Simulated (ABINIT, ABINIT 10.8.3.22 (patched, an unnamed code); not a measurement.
# BeSe (F-43m): G0W0 on several meshes in ABINIT

Wanted: mesh dependence and cost of G0W0 for BeSe (F-43m).

Main program and level: ABINIT 10.8.3.22 (patched build); PBE and many-body steps on it, plane waves.

The database entry behind the starting cell differs from later determinations by our own check (about 1.3 % short), so it need not match the best structure at ambient conditions.

## 1. Set-up

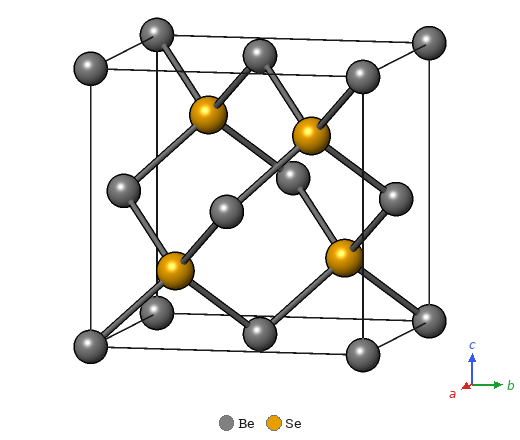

The starting structure, seen slightly off an axis (beryllium grey, selenium orange). This picture shows the conventional cell, with its axes. Bonds to atoms that aren't drawn are left out. Some periodic images of atoms are drawn too.

The cell and positions come from the Crystallography Open Database and are kept as given unless a step says otherwise.

## 2. Empty states on the mesh, 4×4×4 mesh, 91 bands

This step: ABINIT 10.8.3.22 (patched build); DFT, PBE, plane waves, norm-conserving pseudopotentials.

The sums over transitions need many empty states on a uniform mesh; this step solves for them.

run.abi

```
acell 3*1.0 Angstrom
rprim 
  0.000000000000 2.535000000000 2.535000000000
  2.535000000000 -0.000000000000 2.535000000000
  2.535000000000 2.535000000000 -0.000000000000
ntypat 2
znucl 4 34
natom 2
typat 1 2
xred 
  0.000000000000 0.000000000000 0.000000000000
  0.250000000000 0.250000000000 0.250000000000
pp_dirpath "pseudos"
pseudos "Be.upf, Se.upf"
ecut 39
ngkpt 4 4 4
nshiftk 1
shiftk 0 0 0
kptopt 1
chksymbreak 0
iscf -2
irdden 1
istwfk *1
nband 91
nbdbuf 8
tolwfr 1e-09
nstep 60
prtvol 0
indata_prefix "in"
outdata_prefix "out"
tmpdata_prefix "tmp"
```

The run is started by

```console
$ abinit run.abi > log
```

Numbers of over 12 decimals in the logs are rounded to 6 here.

What it wrote:

```text
.Version 10.8.3.22 of ABINIT. v10.8.2 released Aug 2026.

 Symmetries : space group F-4 3 m (#216); Bravais cF (face-center cubic)
[... echo of the input left out ...]
== DATASET  1 ==================================================================
-   mpi_nproc: 1, omp_nthreads: -1 (-1 if OMP is not activated)

--- !DatasetInfo
iteration_state: {dtset: 1, }
dimensions: {natom: 2, nkpt: 8, mband: 91, nsppol: 1, nspinor: 1, nspden: 1, mpw: 2637, }
cutoff_energies: {ecut:  39.0, pawecutdg:  -1.0, }
[...]
3.40778    3.40778    3.43619    3.43619    3.43619    3.61448    3.61448    3.61765
   3.61765    3.61765    3.70967    3.70967    3.70967    3.82216    3.82365    3.82843
   3.82917    3.83013    3.84854
 prteigrs : prtvol=0 or 1, do not print more k-points.

== END DATASET(S) ==============================================================
================================================================================

 -outvars: echo values of variables after computation  --------
            nband          91
             nkpt           8
          spgroup         216
 [... the other variables as echoed above ...]

 Calculation completed.
```

It took 43 s on 1 MPI rank of Intel Xeon Platinum 8375C at 2.90GHz (Ice Lake), shared host; peak memory 0.09 GiB.

Numbers from this step:

```yaml
gap: 2.536 eV
k_of_the_valence_top: 0, 0, 0
k_of_the_conduction_bottom: 0.5, 0.5, 0
least_direct_gap: 4.698 eV
k_points_computed: 8
lowest_point_of_the_top_converged_band_above_the_valence_top: 89.3829 eV
```

On this mesh the gap is 2.536 eV.

The density comes from a self-consistent run that is not shown.

## 3. Screening, 4×4×4 mesh, 40 bands, screening to 114.3 eV

The RPA dielectric matrix is built and inverted for each q.

This step: RPA screening on PBE, plane waves, norm-conserving pseudopotentials.

Edit run.abi of step 2 so:

```diff
@@ -20,10 +20,11 @@
 chksymbreak 0
-iscf -2
-irdden 1
 istwfk *1
-nband 91
-nbdbuf 8
-tolwfr 1e-09
-nstep 60
-prtvol 0
+occopt 1
+irdwfk 1
+optdriver 3
+nband 40
+ecuteps 4.2
+inclvkb 2
+awtr 1
+symchi 1
 indata_prefix "in"
```

The run is started by

```console
$ abinit run.abi > log
```

What it wrote:

```text
.Version 10.8.3.22 of ABINIT. v10.8.2 released Aug 2026.

 Symmetries : space group F-4 3 m (#216); Bravais cF (face-center cubic)
[... echo of the input left out ...]
== DATASET  1 ==================================================================
-   mpi_nproc: 1, omp_nthreads: -1 (-1 if OMP is not activated)

--- !DatasetInfo
iteration_state: {dtset: 1, }
dimensions: {natom: 2, nkpt: 8, mband: 40, nsppol: 1, nspinor: 1, nspden: 1, mpw: 2637, }
cutoff_energies: {ecut:  39.0, pawecutdg:  -1.0, }
electrons: {nelect:   2.00000000E+01, charge:   0.00000000E+00, occopt:   1.00000000E+00, tsmear:   1.00000000E-02, }

 SCREENING: Calculation of the susceptibility and dielectric matrices

 Based on a program developped by R.W. Godby, V. Olevano, G. Onida, and L. Reining.
 Incorporated in ABINIT by V. Olevano, G.-M. Rignanese, and M. Torrent.
.Using double precision arithmetic ; gwpc =  8

[... cell and pseudopotentials left out ...]
--------------------------------------------------------------------------------

 ==== K-mesh for the wavefunctions ====
 Number of points in the irreducible wedge :     8
[... list of points left out ...]
 Together with 24 symmetry operations and time-reversal symmetry
 yields    64 points in the full Brillouin Zone.

 ==== Q-mesh for the screening function ====
 Number of points in the irreducible wedge :     8
[... list of points left out ...]
 Together with 24 symmetry operations and time-reversal symmetry
 yields    64 points in the full Brillouin Zone.

 setmesh: FFT mesh size selected  =    25x   25x   25
          total number of points  =        15625

 vcoul_init : cutoff-mode = AUXILIARY_FUNCTION
 q-points for optical limit:   1
     1)      0.000010    0.000020    0.000030

- screening: taking advantage of time-reversal symmetry
- Maximum band index for partially occupied states nbvw = 10
- Remaining bands to be divided among processors   nbcw = 30
- Number of bands treated by each node ~30

 Number of electrons calculated from density =   20.0000; Expected =   20.0000
 average of density, n =  0.090964
 r_s =    1.3794
 omega_plasma =   29.0931 [eV]

 calculating chi0 at frequencies [eV] :
  1    0.000000E+00    0.000000E+00
  2    0.000000E+00    2.909312E+01

--------------------------------------------------------------------------------
  q-point number  1        q = ( 0.000000, 0.000000, 0.000000) [r.l.u.]
--------------------------------------------------------------------------------
[... chi0 elements left out ...]
 For q-point:  0.000010 0.000020 0.000030
  dielectric constant =   6.8958
  dielectric constant without local fields =   7.8753

  Average fulfillment of the sum rule on Im[epsilon] for q-point    1 :     40.19  [%]
[... wings left out ...]
  q-point number  2        q = ( 0.250000, 0.000000, 0.000000) [r.l.u.]
--------------------------------------------------------------------------------
[... chi0 elements left out ...]
  Average fulfillment of the sum rule on Im[epsilon] for q-point    2 :     51.61  [%]

 [... 6 further q-points ...]
```

It took 12 s on 1 MPI rank; peak memory 0.16 GiB.

This step gave:

```yaml
eps_infinity_with_local_fields_on_this_mesh_along_the_program_s_q_direction: 6.896
the_same_without_local_fields: 7.875
plasma_frequency: 29.09 eV
plane_waves_in_the_screening_matrix: 89
```

Local fields lower ε∞ by 12 %. On a Γ-centred mesh this coarse the value itself is usually too large, while a short band sum pulls it down.

## 4. 4×4×4

The self-energy is evaluated for the states that the input lists, and the levels follow from it, in one-shot runs by the linearised quasiparticle equation.

This step: G0W0 on PBE, plane waves, norm-conserving pseudopotentials.

Edit run.abi of step 3 so:

```diff
@@ -23,8 +23,17 @@
 irdwfk 1
-optdriver 3
+optdriver 4
 nband 40
+gwcalctyp 0
+ecutsigx 39
+symsigma 1
+nkptgw 2
+kptgw 
+  0.0000000000 0.0000000000 0.0000000000
+  0.5000000000 0.5000000000 0.0000000000
+bdgw 
+  8 14
+  9 12
 ecuteps 4.2
-inclvkb 2
-awtr 1
-symchi 1
+irdscr 1
+ppmodel 1
 indata_prefix "in"
```

The run is started by

```console
$ abinit run.abi > log
```

What it wrote:

```text
.Version 10.8.3.22 of ABINIT. v10.8.2 released Aug 2026.

 Symmetries : space group F-4 3 m (#216); Bravais cF (face-center cubic)
[... echo of the input left out ...]
== DATASET  1 ==================================================================
-   mpi_nproc: 1, omp_nthreads: -1 (-1 if OMP is not activated)

--- !DatasetInfo
iteration_state: {dtset: 1, }
dimensions: {natom: 2, nkpt: 8, mband: 40, nsppol: 1, nspinor: 1, nspden: 1, mpw: 2637, }
cutoff_energies: {ecut:  39.0, pawecutdg:  -1.0, }
electrons: {nelect:   2.00000000E+01, charge:   0.00000000E+00, occopt:   1.00000000E+00, tsmear:   1.00000000E-02, }

 SIGMA: Calculation of the GW corrections

 Based on a program developped by R.W. Godby, V. Olevano, G. Onida, and L. Reining.
 Incorporated in ABINIT by V. Olevano, G.-M. Rignanese, and M. Torrent.
.Using double precision arithmetic ; gwpc =  8

[... cell and pseudopotentials left out ...]
--------------------------------------------------------------------------------

 ==== K-mesh for the wavefunctions ====
 Number of points in the irreducible wedge :     8
[... list of points left out ...]
 Together with 24 symmetry operations and time-reversal symmetry
 yields    64 points in the full Brillouin Zone.

 ==== Q-mesh for screening function ====
 Number of points in the irreducible wedge :     8
[... list of points left out ...]
 Together with 24 symmetry operations and time-reversal symmetry
 yields    64 points in the full Brillouin Zone.

 vcoul_init : cutoff-mode = AUXILIARY_FUNCTION
 q-points for optical limit:   1
     1)      0.000010    0.000020    0.000030
 setmesh: FFT mesh size selected  =    40x   40x   40
          total number of points  =        64000

 Number of electrons calculated from density =   20.0000; Expected =   20.0000
 average of density, n =  0.090964
 r_s =    1.3794
 omega_plasma =   29.0931 [eV]

 === KS Band Gaps ===
  >>>> For spin  1
   Minimum direct gap =   4.6980 [eV], located at k-point      :   0.0000  0.0000  0.0000
   Fundamental gap    =   2.5364 [eV], Top of valence bands at :   0.0000  0.0000  0.0000
                                       Bottom of conduction at :   0.5000  0.5000  0.0000
 SIGMA fundamental parameters:
 PLASMON POLE MODEL  1
 number of plane-waves for SigmaX                 2637
 number of plane-waves for SigmaC and W             89
 number of plane-waves for wavefunctions          2637
 number of bands                                    40
 number of independent spin polarizations            1
 number of spinorial components                      1
 number of k-points in IBZ                           8
 number of q-points in IBZ                           8
 number of symmetry operations                      24
 number of k-points in BZ                           64
 number of q-points in BZ                           64
 number of frequencies for dSigma/dE                 9
 frequency step for dSigma/dE [eV]                0.25
 number of omega for Sigma on real axis              0
 max omega for Sigma on real axis  [eV]           0.00
 zcut for avoiding poles [eV]                     0.10

 EPSILON^-1 parameters (SCR file):
 dimension of the eps^-1 matrix on file             89
 dimension of the eps^-1 matrix used                89
 number of plane-waves for wavefunctions          2637
 number of bands                                    40
 number of q-points in IBZ                           8
 number of frequencies                               2
 number of real frequencies                          1
 number of imag frequencies                          1

 matrix elements of self-energy operator (all in [eV])

 Perturbative Calculation

--- !SelfEnergy_ee
iteration_state: {dtset: 1, }
kpoint     : [   0.000,    0.000,    0.000, ]
spin       : 1
KS_gap     :    4.698
QP_gap     :    6.422
Delta_QP_KS:    1.724
data: !SigmaeeData |
     Band     E0 <VxcDFT>   SigX SigC(E0)      Z dSigC/dE  Sig(E)    E-E0       E
        8   4.095 -14.348 -18.023   2.201   0.813  -0.230 -15.546  -1.199   2.896
        9   4.095 -14.348 -18.023   2.201   0.813  -0.230 -15.546  -1.199   2.896
       10   4.095 -14.348 -18.023   2.201   0.813  -0.230 -15.546  -1.199   2.896
       11   8.793 -12.390  -7.761  -3.988   0.820  -0.219 -11.864   0.526   9.318
       12   9.119 -10.924  -5.780  -3.957   0.817  -0.224  -9.954   0.969  10.088
       13   9.119 -10.924  -5.780  -3.957   0.817  -0.224  -9.954   0.969  10.088
       14   9.119 -10.924  -5.780  -3.957   0.817  -0.224  -9.954   0.969  10.088

--- !SelfEnergy_ee
iteration_state: {dtset: 1, }
kpoint     : [   0.500,    0.500,    0.000, ]
spin       : 1
KS_gap     :    5.347
QP_gap     :    7.062
Delta_QP_KS:    1.715
data: !SigmaeeData |
     Band     E0 <VxcDFT>   SigX SigC(E0)      Z dSigC/dE  Sig(E)    E-E0       E
        9   1.285 -12.815 -17.053   2.689   0.799  -0.251 -14.053  -1.238   0.047
       10   1.285 -12.815 -17.053   2.689   0.799  -0.251 -14.053  -1.238   0.047
       11   6.631  -9.438  -5.262  -3.601   0.829  -0.206  -8.961   0.477   7.108
       12   8.295 -10.266  -5.601  -3.736   0.824  -0.213  -9.500   0.766   9.061

== END DATASET(S) ==============================================================
================================================================================

 -outvars: echo values of variables after computation  --------
           etotal      0.0000000000E+00
            nband          40
             nkpt           8
          spgroup         216
 [... the other variables as echoed above ...]

 Calculation completed.
```

Elapsed: 4.7 s, on 1 MPI rank; peak memory 0.19 GiB.

Numbers from this step:

* G0W0 gap on the points computed: 4.212 eV
* starting gap on the mesh: 2.536 eV
* k of the valence top: 0, 0, 0
* k of the conduction bottom: 0.5, 0.5, 0
* Z at the valence top: 0.813
* Z at the conduction bottom: 0.829
* least direct G0W0 gap on the computed points: 6.422 eV

The gap on the mesh goes from 2.54 eV to 4.21 eV, a correction of +1.68 eV.

## 5. Empty states on the mesh, 6×6×6 mesh, 44 bands

This step: DFT, PBE, plane waves, norm-conserving pseudopotentials.

Edit run.abi of step 4 so:

```diff
@@ -15,3 +15,3 @@
 ecut 39
-ngkpt 4 4 4
+ngkpt 6 6 6
 nshiftk 1
@@ -20,20 +20,10 @@
 chksymbreak 0
+iscf -2
+irdden 1
 istwfk *1
-occopt 1
-irdwfk 1
-optdriver 4
-nband 40
-gwcalctyp 0
-ecutsigx 39
-symsigma 1
-nkptgw 2
-kptgw 
-  0.0000000000 0.0000000000 0.0000000000
-  0.5000000000 0.5000000000 0.0000000000
-bdgw 
-  8 14
-  9 12
-ecuteps 4.2
-irdscr 1
-ppmodel 1
+nband 44
+nbdbuf 4
+tolwfr 1e-09
+nstep 60
+prtvol 0
 indata_prefix "in"
```

The run is started by

```console
$ abinit run.abi > log
```

What it wrote:

```text
.Version 10.8.3.22 of ABINIT. v10.8.2 released Aug 2026.

 Symmetries : space group F-4 3 m (#216); Bravais cF (face-center cubic)
[... echo of the input left out ...]
== DATASET  1 ==================================================================
-   mpi_nproc: 1, omp_nthreads: -1 (-1 if OMP is not activated)

--- !DatasetInfo
iteration_state: {dtset: 1, }
dimensions: {natom: 2, nkpt: 16, mband: 44, nsppol: 1, nspinor: 1, nspden: 1, mpw: 2637, }
cutoff_energies: {ecut:  39.0, pawecutdg:  -1.0, }
[...]
1.37494    1.37494    1.37494    1.43915    1.43915    1.44220    1.44220    1.44220
   1.80450    1.84153    1.84153    1.84153    1.97036    1.97036    1.97036    2.01166
   2.01166    2.03946    2.03946    2.03947
 prteigrs : prtvol=0 or 1, do not print more k-points.

== END DATASET(S) ==============================================================
================================================================================

 -outvars: echo values of variables after computation  --------
            nband          44
             nkpt          16
          spgroup         216
 [... the other variables as echoed above ...]

 Calculation completed.
```

Run time: 43 s. Hardware: 1 MPI rank; peak memory 0.08 GiB.

Numbers from this step:

| Quantity | Value |
| --- | --- |
| gap | 2.536 eV |
| k of the valence top | 0, 0, 0 |
| k of the conduction bottom | 0.5, 0.5, 0 |
| least direct gap | 4.698 eV |
| k points computed | 16 |
| lowest point of the top converged band, above the valence top | 44.79 eV |

On this mesh the gap is 2.536 eV.

## 6. Screening, 6×6×6 mesh, 40 bands, screening to 114.3 eV

This step: RPA screening on PBE, plane waves, norm-conserving pseudopotentials.

Edit run.abi of step 5 so:

```diff
@@ -20,10 +20,11 @@
 chksymbreak 0
-iscf -2
-irdden 1
 istwfk *1
-nband 44
-nbdbuf 4
-tolwfr 1e-09
-nstep 60
-prtvol 0
+occopt 1
+irdwfk 1
+optdriver 3
+nband 40
+ecuteps 4.2
+inclvkb 2
+awtr 1
+symchi 1
 indata_prefix "in"
```

The run is started by

```console
$ abinit run.abi > log
```

What it wrote:

```text
.Version 10.8.3.22 of ABINIT. v10.8.2 released Aug 2026.

 Symmetries : space group F-4 3 m (#216); Bravais cF (face-center cubic)
[... echo of the input left out ...]
== DATASET  1 ==================================================================
-   mpi_nproc: 1, omp_nthreads: -1 (-1 if OMP is not activated)

--- !DatasetInfo
iteration_state: {dtset: 1, }
dimensions: {natom: 2, nkpt: 16, mband: 40, nsppol: 1, nspinor: 1, nspden: 1, mpw: 2637, }
cutoff_energies: {ecut:  39.0, pawecutdg:  -1.0, }
electrons: {nelect:   2.00000000E+01, charge:   0.00000000E+00, occopt:   1.00000000E+00, tsmear:   1.00000000E-02, }

 SCREENING: Calculation of the susceptibility and dielectric matrices

 Based on a program developped by R.W. Godby, V. Olevano, G. Onida, and L. Reining.
 Incorporated in ABINIT by V. Olevano, G.-M. Rignanese, and M. Torrent.
.Using double precision arithmetic ; gwpc =  8

[... cell and pseudopotentials left out ...]
--------------------------------------------------------------------------------

 ==== K-mesh for the wavefunctions ====
 Number of points in the irreducible wedge :    16
[... list of points left out ...]
 Together with 24 symmetry operations and time-reversal symmetry
 yields   216 points in the full Brillouin Zone.

 ==== Q-mesh for the screening function ====
 Number of points in the irreducible wedge :    16
[... list of points left out ...]
 Together with 24 symmetry operations and time-reversal symmetry
 yields   216 points in the full Brillouin Zone.

 setmesh: FFT mesh size selected  =    25x   25x   25
          total number of points  =        15625

 vcoul_init : cutoff-mode = AUXILIARY_FUNCTION
 q-points for optical limit:   1
     1)      0.000010    0.000020    0.000030

- screening: taking advantage of time-reversal symmetry
- Maximum band index for partially occupied states nbvw = 10
- Remaining bands to be divided among processors   nbcw = 30
- Number of bands treated by each node ~30

 Number of electrons calculated from density =   20.0000; Expected =   20.0000
 average of density, n =  0.090964
 r_s =    1.3794
 omega_plasma =   29.0931 [eV]

 calculating chi0 at frequencies [eV] :
  1    0.000000E+00    0.000000E+00
  2    0.000000E+00    2.909312E+01

--------------------------------------------------------------------------------
  q-point number  1        q = ( 0.000000, 0.000000, 0.000000) [r.l.u.]
--------------------------------------------------------------------------------
[... chi0 elements left out ...]
 For q-point:  0.000010 0.000020 0.000030
  dielectric constant =   5.8546
  dielectric constant without local fields =   6.7280

  Average fulfillment of the sum rule on Im[epsilon] for q-point    1 :     40.28  [%]
[... wings left out ...]
  q-point number  2        q = ( 0.166667, 0.000000, 0.000000) [r.l.u.]
--------------------------------------------------------------------------------
[... chi0 elements left out ...]
  Average fulfillment of the sum rule on Im[epsilon] for q-point    2 :     54.27  [%]

 [... 14 further q-points ...]
```

Elapsed: 93 s, on 1 MPI rank; peak memory 0.26 GiB.

This step gave:

```yaml
eps_infinity_with_local_fields_on_this_mesh_along_the_program_s_q_direction: 5.855
the_same_without_local_fields: 6.728
plasma_frequency: 29.09 eV
plane_waves_in_the_screening_matrix: 89
```

(Part 1 of 2 ends here.)

[Paths, hosts, dates, memory and timing lines, banners, echoed tables and standing remarks are left out of the program output.]

[Logs are printed without paths, hosts, clocks, repeated set-up lines and the standing remarks that a program may print on its own settings, such as how far it seeks lower states.]

[Runs of the session that timed out or met a known fault of the program may be left out.]

[Hosts, paths, dates, database ids (printed as entryN), source tags and the programs' standing remarks are cut or masked in the printed files.]

[G0W0 gaps are taken among the corrected bands and points alone; a level outside them can change the order at an edge.]

[Where the unnamed code stands beside ABINIT at settings called matched, ABINIT's density can come from a denser mesh and the files from another edition; pairs whose starting gaps differed by over 0.03 eV were left out, so agreement reads better than it is.]
